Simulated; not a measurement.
# MgS: thermal expansion from first principles

Niningerite (MgS, space group Fm3̄m, No. 225), a = 5.203 Å. Computed with r²SCAN phonons in the quasi-harmonic approximation.

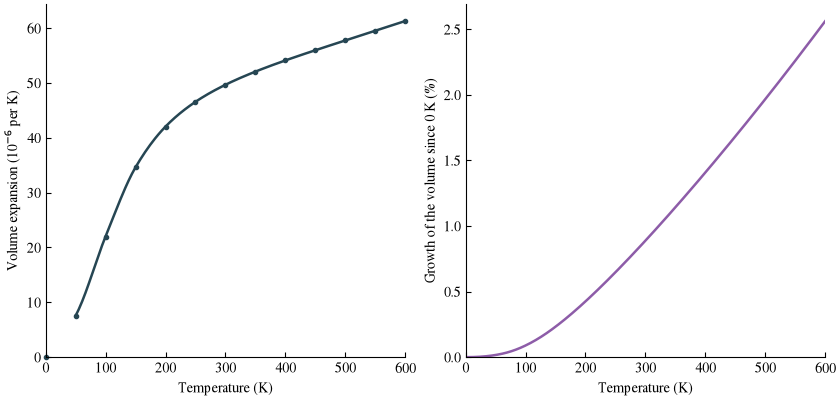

At 300 K the volume grows by 49.7 × 10⁻⁶ per kelvin, which is 16.6 × 10⁻⁶ for a length. From 0 to 600 K the volume grows by 2.56 % in all. These are quasi-harmonic values: phonons at several volumes, no other anharmonic effects.

Wall times in the study that this comes from, which may hold more runs than are used here (unnamed code, r2SCAN, MgS, 2 atoms), all on 8 threads of Arm Neoverse V2, shared host:

| run | k-mesh | cutoff | q-mesh | runs | wall time |
| --- | --- | --- | --- | --- | --- |
| SCF | 6×6×6 | 500 eV | – | 1 | 0.5 s |
| cell relaxation | 8×8×8 | 500 eV | – | 2 | 1.1 s each |
| DFPT phonons and thermal expansion | 8×8×8 | 580 eV | 4×4×4 | 1 | 17 min |
